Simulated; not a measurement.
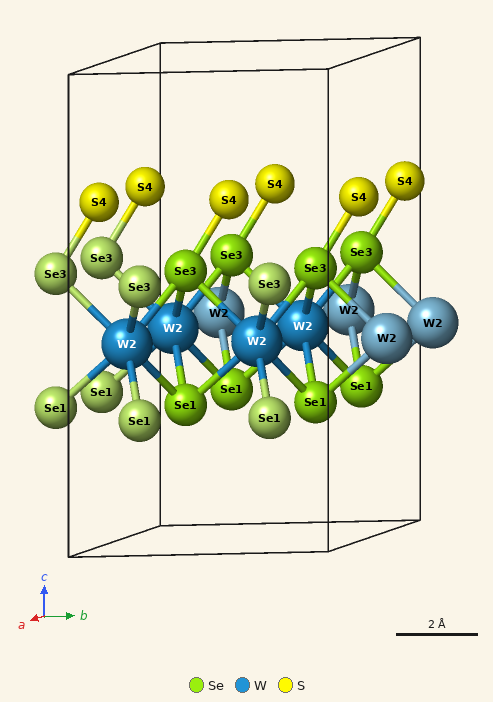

Fig. 1: The starting structure (ball-and-stick view of the 2 × 2 repeat of the cell, with the vacuum cut short, seen slightly off an axis; neighbours outside the cell are drawn fainter; atoms are numbered from 1 in the order of the input). Near neighbours in the crystal (not all of them lie inside the picture): Se has 3 W at 2.54 Å; W has 6 Se at 2.54 Å; Se has 1 S at 2.08 Å and 3 W at 2.54 Å; S has 1 Se at 2.08 Å.

## Geometry relaxation, with input and output: WSe2S (part 1 of 2)

WSe2S (slab, 4 atoms in the cell), computed with DFT PBE+D3(BJ), scalar-relativistic, plane waves, PAW, PAW set soft_1, spin-polarised.

The structure derives from an entry of the Crystallography Open Database. The input holds or restrains some coordinates. Figures and captions count atoms from 1; the log counts them from 0 in places.

Input file
```yaml
crystal:
  lattice:
    - [3.2854926884, 0.0, 0.0]
    - [-1.6427463442, 2.8453201321, 0.0]
    - [0.0, 0.0, 18.8693233336]
  atoms:
    - { symbol: Se, position: [0.3333333333, 0.6666666667, 0.2119842842] }
    - { symbol: W, position: [0.6666666667, 0.3333333333, 0.3012647336] }
    - { symbol: Se, position: [0.3333333333, 0.6666666667, 0.390545183] }
    - { symbol: S, position: [0.3333333333, 1.0, 0.4844412533], spin: 2.0 }
basis:
  ecutwfc: 420
kpoints:
  mp_grid: { grid: [9, 9, 1] }
hamiltonian:
  xc: pbe
  pseudopotentials: { kind: paw, paw: { folder: soft_1 } }
  dispersion: d3bj
scf:
  occupations: { method: gaussian, width: 0.05 }
output:
  forces: true
  eigenvalues: true
  populations: true
magnetization:
  spin_polarized: true
relax:
  adjacent_minimum: "off"
  f_tol: 0.025
  max_steps: 16
  constraints: [{ sites: [0, 1, 2] }, { sites: [3], fix: xy }]
efield:
  axis: 3
  dipole_correction: true
  ramp_width: 0.04
```

Hardware: 1 thread of Arm Neoverse N1, 98 GiB of memory available, shared host.

Run as:
```bash
dft run input.yaml --threads 1 --pin off --max-ram 3072MiB --backend cpu --events-out ev --progress --plain --runs-dir out
```

Log
```
Engine: dft, aarch64-unknown-linux-gnu
Pseudopotentials: kind: paw
Pseudopotential: Se, paw, valence charge 16, recommended cutoff 420 eV (normal), [file]
Pseudopotential: W, paw, valence charge 14, recommended cutoff 420 eV (normal), [file]
Pseudopotential: S, paw, valence charge 6, recommended cutoff 420 eV (normal), [file]
Functional definition: PBE
  parameter kappa = 0.804
  parameter beta = 0.06672455060314922
  exchange = pbe_x(kappa = kappa, mu = beta*pi^2/3)
  correlation = pbe_c(beta = beta)
Crystal: 4 atoms, lattice volume = 176.396 Å³
Basis set: ecut = 420 eV, 3519 PW (Γ), exchange–correlation on 48×48×256 points (8 copies of the dense FFT grid, shifted against one another)
Bands: 33, of which v1, the nominal top of the filled ones, is band 26 counted from 1 (25 counted from 0)
Symmetry: 1 space group operations
k-points: 41 of 81 (time reversal used)
Non-local potential: Se, projectors of the file, l = 0: 2, l = 1: 2, l = 2: 3, l = 3: 1
Non-local potential: W, projectors of the file, l = 0: 3, l = 1: 2, l = 2: 2, l = 3: 1
Non-local potential: S, projectors of the file, l = 0: 2, l = 1: 2, l = 2: 1
PAW form: soft (Blöchl's): semilocal exchange-correlation on the pseudo side does not see the compensation charge
PAW one-centre angular grid: Se, 590 points (default); XC on 64 Gauss nodes
PAW one-centre angular grid: W, 590 points (default); XC on 64 Gauss nodes
PAW one-centre angular grid: S, 110 points (default); XC on 64 Gauss nodes
Initial density: superposition of atomic densities (neutral atoms: chi_scale 0, normalization atom)
Starting moments: Σ|m| = 2 μB on 1 of 4 sites
Initial wavefunctions: pseudopotential atomic-orbital guess
Functional: x = pbe(κ = 0.804, μ = 0.2195149727645171), c = pbe(β = 0.06672455060314922)
iter 1 solved again at ethr=3.04e-3 eV; its pass at ethr=3.10e-3 eV (dr2=1.58e0 eV) is discarded
SCF iter   1: F=—  HF=-22225.958387 eV  |F-HF|=—  |Δ(HF+E_count)|=         —  Δρ=1.59e-2 (↑1.58e-2 ↓1.59e-2)  dr2=1.56e0  dr2_m=2.22e-1  M=0.775 μB ∫|m|=0.866 μB  β_m=0.49  ethr=3.04e-3  p=0.000 e·Å  D=4.20e-6 V/Å  ΔV_dip=-0.00 eV  dr2_dipole=6.68e-2  V_vac-E_F(+/−)=5.28/5.28 eV  ⟨swp⟩=1.0  Hψ=18098  notcnv=0
Mixer restart at iter 1: flushing history
efield: sawtooth ramp at fractional position 0.8282 (placed from the atoms, in the widest stretch of the axis that holds none; the zero of the levels goes with the place), width 0.0400; the density the first Hamiltonian is built on has a dipole p = 0.000 e·Å; the dipole correction subtracts the counter field D = 4.20e-6 V/Å, which shifts the + side's vacuum level by -0.00 eV against the − side's; the planar-averaged density in the ramp window peaks in size at 2.5e-6 e/Å³
preconditioner: auto → LDOS  [metal: Δε(μ)=0.007 eV  Ē_g=9.688 eV  σ=0.050 eV  W_gap=0.08  n_scr=18 (ndim 8)  ℏωp=13.7 eV  f_vac=0.552  D(μ)=2.47/eV (n_scr^D=8)]
spin=Collinear: LDOS preconditioning applied to the charge; magnetization (m = ρ↑ − ρ↓) channel mixes plain (no charge-response kernel on spin).
SCF iter   2: F=—  HF=-22226.224482 eV  |F-HF|=—  |Δ(HF+E_count)|=   2.66e-1  Δρ=1.12e-2 (↑1.10e-2 ↓1.12e-2)  dr2=5.44e-1  dr2_m=1.09e-1  M=0.547 μB ∫|m|=0.669 μB  β_m=0.56  ethr=3.00e-3  p=-0.024 e·Å  D=-2.44e-2 V/Å  ΔV_dip=0.46 eV  dr2_dipole=2.59e-2  V_vac-E_F(+/−)=5.23/4.77 eV  ⟨swp⟩=2.2  Hψ=3490  notcnv=0  defer=7
density mixer auto → msr1: a metal under ldos (density of states about μ 0.84 of a free-electron gas's, 18 screened modes)
SCF iter   3: F=—  HF=-22226.736367 eV  |F-HF|=—  |Δ(HF+E_count)|=   5.12e-1  Δρ=3.37e-3 (↑3.37e-3 ↓3.18e-3)  dr2=4.19e-2  dr2_m=1.11e-2  M=0.165 μB ∫|m|=0.290 μB  β_m=0.64  ethr=1.05e-3  p=-0.049 e·Å  D=-4.99e-2 V/Å  ΔV_dip=0.94 eV  dr2_dipole=1.22e-2  V_vac-E_F(+/−)=5.28/4.34 eV  ⟨swp⟩=3.4  Hψ=4599  notcnv=0  defer=51
SCF iter   4: F=—  HF=-22226.868669 eV  |F-HF|=—  |Δ(HF+E_count)|=         —  Δρ=3.52e-3 (↑3.30e-3 ↓3.52e-3)  dr2=1.60e-2  dr2_m=1.70e-2  M=0.011 μB ∫|m|=0.068 μB  β_m=0.64  ethr=8.07e-5  p=-0.067 e·Å  D=-6.89e-2 V/Å  ΔV_dip=1.30 eV  dr2_dipole=9.81e-5  V_vac-E_F(+/−)=5.39/4.09 eV  ⟨swp⟩=2.1  Hψ=4443  notcnv=0  defer=147
SCF iter   5: F=—  HF=-22226.845299 eV  |F-HF|=—  |Δ(HF+E_count)|=   2.34e-2  Δρ=8.69e-4 (↑8.41e-4 ↓8.69e-4)  dr2=6.36e-4  dr2_m=1.04e-3  M=0.004 μB ∫|m|=0.033 μB  β_m=0.72  ethr=3.08e-5  p=-0.072 e·Å  D=-7.38e-2 V/Å  ΔV_dip=1.39 eV  dr2_dipole=5.05e-5  V_vac-E_F(+/−)=5.46/4.07 eV  ⟨swp⟩=2.1  Hψ=4235  notcnv=0  defer=152
SCF iter   6: F=—  HF=-22226.845611 eV  |F-HF|=—  |Δ(HF+E_count)|=   3.11e-4  Δρ=3.56e-4 (↑2.66e-4 ↓3.56e-4)  dr2=4.09e-4  dr2_m=1.24e-4  M=0.003 μB ∫|m|=0.015 μB  β_m=0.71  ethr=1.22e-6  p=-0.072 e·Å  D=-7.38e-2 V/Å  ΔV_dip=1.39 eV  dr2_dipole=5.25e-6  V_vac-E_F(+/−)=5.47/4.08 eV  ⟨swp⟩=3.5  Hψ=5833  notcnv=0  defer=152
SCF iter   7: F=—  HF=-22226.845632 eV  |F-HF|=—  |Δ(HF+E_count)|=   2.14e-5  Δρ=1.46e-4 (↑1.43e-4 ↓1.46e-4)  dr2=1.35e-4  dr2_m=2.53e-5  M=0.002 μB ∫|m|=0.008 μB  β_m=0.70  ethr=7.86e-7  p=-0.071 e·Å  D=-7.23e-2 V/Å  ΔV_dip=1.36 eV  dr2_dipole=2.47e-5  V_vac-E_F(+/−)=5.45/4.09 eV  ⟨swp⟩=2.0  Hψ=3754  notcnv=0  defer=152
SCF iter   8: F=—  HF=-22226.845650 eV  |F-HF|=—  |Δ(HF+E_count)|=   1.80e-5  Δρ=7.01e-5 (↑6.70e-5 ↓7.01e-5)  dr2=1.08e-5  dr2_m=7.05e-6  M=0.001 μB ∫|m|=0.004 μB  β_m=0.72  ethr=2.60e-7  p=-0.071 e·Å  D=-7.28e-2 V/Å  ΔV_dip=1.37 eV  dr2_dipole=2.60e-6  V_vac-E_F(+/−)=5.45/4.08 eV  ⟨swp⟩=2.0  Hψ=3532  notcnv=0  defer=152
SCF iter   9: F=—  HF=-22226.845657 eV  |F-HF|=—  |Δ(HF+E_count)|=   7.24e-6  Δρ=2.54e-5 (↑2.54e-5 ↓2.25e-5)  dr2=8.36e-7  dr2_m=8.63e-7  M=0.000 μB ∫|m|=0.002 μB  β_m=0.76  ethr=2.09e-8  p=-0.071 e·Å  D=-7.28e-2 V/Å  ΔV_dip=1.37 eV  dr2_dipole=2.04e-7  V_vac-E_F(+/−)=5.45/4.08 eV  ⟨swp⟩=3.0  Hψ=4116  notcnv=0  defer=152
SCF iter  10: F=—  HF=-22226.845659 eV  |F-HF|=—  |Δ(HF+E_count)|=   1.27e-6  Δρ=8.66e-6 (↑8.66e-6 ↓8.44e-6)  dr2=5.28e-7  dr2_m=9.17e-8  M=0.000 μB ∫|m|=0.001 μB  β_m=0.74  ethr=1.61e-9  p=-0.071 e·Å  D=-7.28e-2 V/Å  ΔV_dip=1.37 eV  dr2_dipole=6.52e-8  V_vac-E_F(+/−)=5.45/4.08 eV  ⟨swp⟩=3.0  Hψ=4644  notcnv=0  defer=152
SCF iter  11: F=—  HF=-22226.845659 eV  |F-HF|=—  |Δ(HF+E_count)|=   1.27e-7  Δρ=3.11e-6 (↑2.96e-6 ↓3.11e-6)  dr2=2.20e-8  dr2_m=1.26e-8  M=0.000 μB ∫|m|=0.000 μB  β_m=0.74  ethr=1.01e-9  p=-0.071 e·Å  D=-7.28e-2 V/Å  ΔV_dip=1.37 eV  dr2_dipole=3.98e-9  V_vac-E_F(+/−)=5.45/4.08 eV  ⟨swp⟩=2.0  Hψ=3690  notcnv=0  defer=152
SCF iter  12: F=-22226.845659 eV  HF=-22226.845659 eV  |F-HF|=3.93e-9  |Δ(HF+E_count)|=   4.70e-8  Δρ=1.43e-6 (↑1.25e-6 ↓1.43e-6)  dr2=1.28e-8  dr2_m=2.35e-9  M=-0.000 μB ∫|m|=0.000 μB  ethr=4.23e-11  p=-0.071 e·Å  D=-7.28e-2 V/Å  ΔV_dip=1.37 eV  dr2_dipole=5.06e-10  V_vac-E_F(+/−)=5.45/4.08 eV  ⟨swp⟩=9.4  Hψ=11903  notcnv=0
WARN: the starting moments were not kept: the SCF closed with an absolute magnetisation of 9.3e-5 μB, where they sum to 2 μB in size (1 site). That is at most 0.1 of that sum. Measured as dr2_m measures the in/out step, that magnetisation stands 1.6e-9 eV from none, at or under the dr2_threshold of 1.6e-5 eV: it is no larger than a step whose dr2_m would equal this threshold. The system may hold no moment; this SCF shows only that its start led to no more than that. To try another start: raise the starting moments (crystal.atoms[].spin, magnetization.per_species, magnetization.initial_magnetization, or on a non-collinear deck that types none of these the spinor_matrix: blocks that start its atoms; where the total moment is fixed, keep their sum and leave initial_magnetization as it is; typed ones take the place of any that the run laid by itself, positive ones on a crystal's lanthanoids without a Hubbard term where scf.initial_density.shell_occupations: [] is typed) or, if the notice of its spin-set hold's release reads "site moments contracting" or "site moments show no strong build", lengthen the hold (scf.mixing.spin_hold: { on: { confirm: 4 } }). Each may lead to a state that holds a moment. A second SCF, from the converged charge density, with the starting moments and any scf.initial_density.shell_occupations laid on it anew, would have followed, and was not run: the deck does not ask for one (magnetization.retry_lost_moments is false, the default). To let it run, set magnetization.retry_lost_moments: true and run the deck again, where that key's refused combinations let it; where memory then withholds it, that run's warning says so.
SCF 1 converged in 12 iterations: F = -22226.845659 eV  dr2 = 1.28e-8
  greatest PAW one-centre occupation: 1.000 electrons in one spin orbital (limit 2), on the Se atom at site 2 (counted from 0), in its partial waves of l = 2
relax step   1: F+E_penalty+E_count = -22226.84565888 eV  Δ(F+E_penalty+E_count) = +0.000e0 eV  max|allowed force component| = 1.662e0 eV/Å  Δτ_max = 0.0000 Å  (12 SCF iters, dr2 threshold 1.56e-5 eV, accepted)
Initial density: handed on by an earlier stage of this run
Starting moments: Σ|m| = 2 μB on 1 of 4 sites; this step starts from the density that it was given
Initial wavefunctions: those handed on with the density
iter 1 solved again at ethr=1.60e-4 eV; its pass at ethr=3.10e-3 eV (dr2=8.29e-2 eV) is discarded
SCF iter   1: F=—  HF=-22226.937210 eV  |F-HF|=—  |Δ(HF+E_count)|=         —  Δρ=4.15e-3 (↑3.44e-3 ↓4.15e-3)  dr2=7.96e-2  dr2_m=1.20e-2  M=0.047 μB ∫|m|=0.093 μB  β_m=0.30  ethr=1.60e-4  p=-0.071 e·Å  D=-7.28e-2 V/Å  ΔV_dip=1.37 eV  dr2_dipole=1.61e-2  V_vac-E_F(+/−)=5.57/4.20 eV  ⟨swp⟩=2.1  Hψ=10778  notcnv=0  defer=136
efield: sawtooth ramp at fractional position 0.8282 (handed on by an earlier solve), width 0.0400; the density the first Hamiltonian is built on has a dipole p = -0.071 e·Å; the dipole correction subtracts the counter field D = -7.28e-2 V/Å, which shifts the + side's vacuum level by +1.37 eV against the − side's; the planar-averaged density in the ramp window peaks in size at 2.9e-6 e/Å³
preconditioner: auto → LDOS  [metal: Δε(μ)=0.017 eV  Ē_g=9.322 eV  σ=0.050 eV  W_gap=0.18  n_scr=18 (ndim 8)  ℏωp=13.7 eV  f_vac=0.554  D(μ)=2.15/eV (n_scr^D=8)]
spin=Collinear: LDOS preconditioning applied to the charge; magnetization (m = ρ↑ − ρ↓) channel mixes plain (no charge-response kernel on spin).
SCF iter   2: F=—  HF=-22226.948212 eV  |F-HF|=—  |Δ(HF+E_count)|=   1.10e-2  Δρ=2.69e-3 (↑2.42e-3 ↓2.69e-3)  dr2=2.87e-2  dr2_m=6.77e-3  M=0.037 μB ∫|m|=0.075 μB  β_m=0.47  ethr=1.53e-4  p=-0.073 e·Å  D=-7.52e-2 V/Å  ΔV_dip=1.42 eV  dr2_dipole=7.74e-3  V_vac-E_F(+/−)=5.61/4.19 eV  ⟨swp⟩=2.0  Hψ=3384  notcnv=0  defer=136
density mixer auto → msr1: a metal under ldos (density of states about μ 0.88 of a free-electron gas's, 18 screened modes)
SCF iter   3: F=—  HF=-22226.967519 eV  |F-HF|=—  |Δ(HF+E_count)|=   1.93e-2  Δρ=9.50e-4 (↑9.50e-4 ↓9.18e-4)  dr2=2.44e-3  dr2_m=1.08e-3  M=0.022 μB ∫|m|=0.039 μB  β_m=0.62  ethr=5.52e-5  p=-0.075 e·Å  D=-7.71e-2 V/Å  ΔV_dip=1.45 eV  dr2_dipole=4.49e-4  V_vac-E_F(+/−)=5.62/4.17 eV  ⟨swp⟩=2.1  Hψ=3975  notcnv=0  defer=136
SCF iter   4: F=—  HF=-22226.970032 eV  |F-HF|=—  |Δ(HF+E_count)|=         —  Δρ=2.78e-4 (↑1.91e-4 ↓2.78e-4)  dr2=9.29e-5  dr2_m=6.98e-5  M=0.010 μB ∫|m|=0.016 μB  β_m=0.62  ethr=4.70e-6  p=-0.074 e·Å  D=-7.56e-2 V/Å  ΔV_dip=1.43 eV  dr2_dipole=5.50e-6  V_vac-E_F(+/−)=5.58/4.16 eV  ⟨swp⟩=2.9  Hψ=3939  notcnv=0  defer=136
Mixer restart at iter 4: flushing history
SCF iter   5: F=—  HF=-22226.970214 eV  |F-HF|=—  |Δ(HF+E_count)|=   1.83e-4  Δρ=1.40e-4 (↑1.20e-4 ↓1.40e-4)  dr2=1.10e-5  dr2_m=2.39e-5  M=0.007 μB ∫|m|=0.011 μB  β_m=0.81  ethr=1.79e-7  p=-0.074 e·Å  D=-7.56e-2 V/Å  ΔV_dip=1.43 eV  dr2_dipole=7.86e-8  V_vac-E_F(+/−)=5.58/4.15 eV  ⟨swp⟩=2.7  Hψ=4016  notcnv=0  defer=136
iter 6 did not close the SCF: its close was put off for a magnetic moment that had not settled (scf_convergence_deferred on its scf_iter line)
SCF iter   6: F=-22226.970267 eV  HF=-22226.970272 eV  |F-HF|=5.82e-6  |Δ(HF+E_count)|=   5.82e-5  Δρ=5.47e-5 (↑4.73e-5 ↓5.47e-5)  dr2=1.03e-5  dr2_m=3.44e-6  M=0.005 μB ∫|m|=0.007 μB  β_m=0.86  ethr=2.12e-8  p=-0.073 e·Å  D=-7.54e-2 V/Å  ΔV_dip=1.42 eV  dr2_dipole=2.33e-6  V_vac-E_F(+/−)=5.58/4.16 eV  ⟨swp⟩=10.6  Hψ=14117  notcnv=0
iter 7 did not close the SCF: its close was put off for a magnetic moment that had not settled (scf_convergence_deferred on its scf_iter line)
SCF iter   7: F=-22226.970280 eV  HF=-22226.970280 eV  |F-HF|=2.75e-7  |Δ(HF+E_count)|=   7.32e-6  Δρ=2.54e-5 (↑2.54e-5 ↓1.95e-5)  dr2=1.14e-6  dr2_m=7.36e-7  M=0.002 μB ∫|m|=0.003 μB  β_m=0.93  ethr=1.98e-8  p=-0.074 e·Å  D=-7.56e-2 V/Å  ΔV_dip=1.43 eV  dr2_dipole=1.02e-7  V_vac-E_F(+/−)=5.58/4.15 eV  ⟨swp⟩=5.3  Hψ=10869  notcnv=0
iter 8 did not close the SCF: its close was put off for a magnetic moment that had not settled (scf_convergence_deferred on its scf_iter line)
SCF iter   8: F=-22226.970282 eV  HF=-22226.970282 eV  |F-HF|=7.01e-8  |Δ(HF+E_count)|=   2.27e-6  Δρ=1.07e-5 (↑9.63e-6 ↓1.07e-5)  dr2=3.21e-7  dr2_m=1.39e-7  M=0.001 μB ∫|m|=0.002 μB  β_m=0.96  ethr=2.19e-9  p=-0.074 e·Å  D=-7.55e-2 V/Å  ΔV_dip=1.43 eV  dr2_dipole=4.59e-8  V_vac-E_F(+/−)=5.58/4.15 eV  ⟨swp⟩=3.7  Hψ=9226  notcnv=0
SCF iter   9: F=-22226.970282 eV  HF=-22226.970282 eV  |F-HF|=3.08e-8  |Δ(HF+E_count)|=   3.96e-7  Δρ=4.68e-6 (↑4.43e-6 ↓4.68e-6)  dr2=1.11e-7  dr2_m=2.25e-8  M=0.000 μB ∫|m|=0.001 μB  ethr=6.16e-10  p=-0.074 e·Å  D=-7.56e-2 V/Å  ΔV_dip=1.43 eV  dr2_dipole=3.73e-10  V_vac-E_F(+/−)=5.58/4.15 eV  ⟨swp⟩=2.7  Hψ=9147  notcnv=0
the starting moments were not kept: the SCF closed with an absolute magnetisation of 5.8e-4 μB, where they sum to 2 μB in size (1 site). That is at most 0.1 of that sum. Measured as dr2_m measures the in/out step, that magnetisation stands 4.3e-8 eV from none, at or under the dr2_threshold of 1.0e-4 eV: it is no larger than a step whose dr2_m would equal this threshold.
SCF 2 converged in 9 iterations: F = -22226.970282 eV  dr2 = 1.11e-7
[... from here on the iterations of each SCF are left out, up to the last one ...]
relax step   2: F+E_penalty+E_count = -22226.97028237 eV  Δ(F+E_penalty+E_count) = -1.246e-1 eV  max|allowed force component| = 7.041e-1 eV/Å  Δτ_max = 0.1103 Å  (9 SCF iters, dr2 threshold 1.00e-4 eV, accepted)
efield: sawtooth ramp at fractional position 0.8282 (handed on by an earlier solve), width 0.0400; the density the first Hamiltonian is built on has a dipole p = -0.074 e·Å; the dipole correction subtracts the counter field D = -7.56e-2 V/Å, which shifts the + side's vacuum level by +1.43 eV against the − side's; the planar-averaged density in the ramp window peaks in size at 2.9e-6 e/Å³
preconditioner: auto → LDOS  [metal: Δε(μ)=0.029 eV  Ē_g=9.192 eV  σ=0.050 eV  W_gap=0.30  n_scr=18 (ndim 8)  ℏωp=13.7 eV  f_vac=0.547  D(μ)=1.46/eV (n_scr^D=6)]
spin=Collinear: LDOS preconditioning applied to the charge; magnetization (m = ρ↑ − ρ↓) channel mixes plain (no charge-response kernel on spin).
density mixer auto → msr1: a metal under ldos (density of states about μ 0.97 of a free-electron gas's, 18 screened modes)
the starting moments were not kept: the SCF closed with an absolute magnetisation of 2.4e-4 μB, where they sum to 2 μB in size (1 site). That is at most 0.1 of that sum. Measured as dr2_m measures the in/out step, that magnetisation stands 1.0e-8 eV from none, at or under the dr2_threshold of 3.1e-5 eV: it is no larger than a step whose dr2_m would equal this threshold.
SCF 3 converged in 10 iterations: F = -22227.020849 eV  dr2 = 1.98e-8
relax step   3: F+E_penalty+E_count = -22227.02084921 eV  Δ(F+E_penalty+E_count) = -5.057e-2 eV  max|allowed force component| = 2.111e-1 eV/Å  Δτ_max = 0.1156 Å  (10 SCF iters, dr2 threshold 3.10e-5 eV, accepted)
efield: sawtooth ramp at fractional position 0.8282 (handed on by an earlier solve), width 0.0400; the density the first Hamiltonian is built on has a dipole p = -0.075 e·Å; the dipole correction subtracts the counter field D = -7.65e-2 V/Å, which shifts the + side's vacuum level by +1.44 eV against the − side's; the planar-averaged density in the ramp window peaks in size at 2.9e-6 e/Å³
preconditioner: auto → LDOS  [metal: Δε(μ)=0.016 eV  Ē_g=9.104 eV  σ=0.050 eV  W_gap=0.18  n_scr=18 (ndim 8)  ℏωp=13.7 eV  f_vac=0.542  D(μ)=2.23/eV (n_scr^D=8)]
spin=Collinear: LDOS preconditioning applied to the charge; magnetization (m = ρ↑ − ρ↓) channel mixes plain (no charge-response kernel on spin).
density mixer auto → msr1: a metal under ldos (density of states about μ 1.03 of a free-electron gas's, 18 screened modes)
the starting moments were not kept: the SCF closed with an absolute magnetisation of 9.0e-5 μB, where they sum to 2 μB in size (1 site). That is at most 0.1 of that sum. Measured as dr2_m measures the in/out step, that magnetisation stands 1.7e-9 eV from none, at or under the dr2_threshold of 4.0e-6 eV: it is no larger than a step whose dr2_m would equal this threshold.
SCF 4 converged in 13 iterations: F = -22227.027292 eV  dr2 = 6.81e-9
```

Time and hardware: the PBE+D3(BJ) relaxation behind this (4 atoms in its input) needed 11 min on one thread of Arm Neoverse N1. The machine was shared, so the time is rough. The program was a development build.
